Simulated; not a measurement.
# Charge states of H_i in CaO

An H interstitial, placed behind an O atom, on its antibonding side (H_i) in CaO (Fm3̄m), in a supercell of 54 atoms. The energies are r²SCAN results of an electronic-structure code. Formation energies are given with chemical potentials of the pure elements. The solid line is the lowest formation energy, dotted lines continue each charge state, and the slope is the charge.

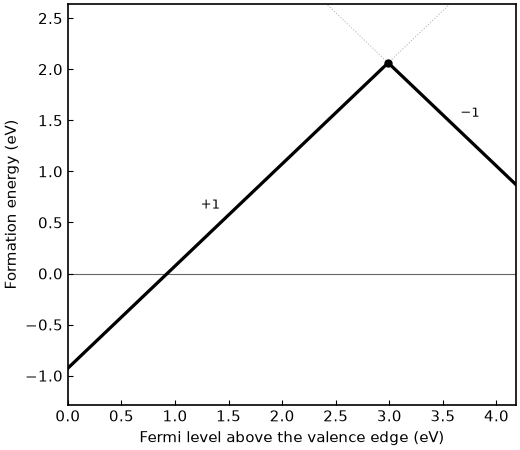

**Which charge state is the lowest with the Fermi level 1.7 eV above the valence edge, and what does the defect cost there?** +1, at 0.77 eV.

**Where is the level ε(+1/−1)?** 2.99 eV above the valence edge, which is 1.19 eV below the conduction edge.

Where a line runs below zero the crystal would take up the defect until the Fermi level has moved. Charge states from +1 to −1 were run. Only this site was run; in some charge states another one may be lower. The corrections for finite cell size reach 0.17 eV. The gap is 4.18 eV in r²SCAN, as a rule still less than the measured one. The chemical potential of H is that of the pure element; where a compound with the host's elements holds it more firmly, the true limit is lower, which raises all these energies alike and leaves the levels alone.

Unless a measurement is named, the values are calculated.

Wall times in the study that this comes from, which may hold more runs than are used here, all on 4 threads of AMD EPYC 9R45 (Zen 5), shared host:

| run | level | formula | atoms | charge | k-mesh | cutoff | runs | wall time |
| --- | --- | --- | --- | --- | --- | --- | --- | --- |
| SCF | r2SCAN | CaO | 2 | 0 | 10×10×10 | 500 eV | 1 | 0.31 s |
| SCF | r2SCAN | CaO | 54 | 0 | 1×1×1 | 500 eV | 1 | 3.1 s |
| relaxation of atoms | r2SCAN | Ca27HO27 | 55 | -1 | 1×1×1 | 500 eV | 1 | 75 s |
| relaxation of atoms | r2SCAN, spin-polarised | Ca27HO27 | 55 | 0 | 1×1×1 | 500 eV | 1 | 3.3 min |
| relaxation of atoms | r2SCAN | Ca27HO27 | 55 | +1 | 1×1×1 | 500 eV | 1 | 47 s |
| SCF and bands | r2SCAN | CaO | 2 | 0 | 3×3×3 | 500 eV | 1 | 0.47 s |
| SCF, from a saved state | r2SCAN | Ca27HO27 | 55 | -1 | 2×2×2 | 500 eV | 1 | 28 s |
| SCF, from a saved state | r2SCAN, spin-polarised | Ca27HO27 | 55 | 0 | 2×2×2 | 500 eV | 2 | 68 to 76 s each |
| SCF and fields at the nuclei, from a saved state | r2SCAN, spin-polarised | Ca27HO27 | 55 | 0 | 2×2×2 | 500 eV | 1 | 63 s |
| SCF, from a saved state | r2SCAN | Ca27HO27 | 55 | +1 | 2×2×2 | 500 eV | 1 | 31 s |
| SCF and bands | r2SCAN | CaO | 2 | 0 | 6×6×6 | 500 eV | 1 | 0.61 s |
| place-levels (post-processing) | r2SCAN | Ca27HO27 | 55 | 0 | – | – | 1 | 0.25 s |

Each time is that of one step. Some steps read the files of earlier runs, which need not all be listed here.
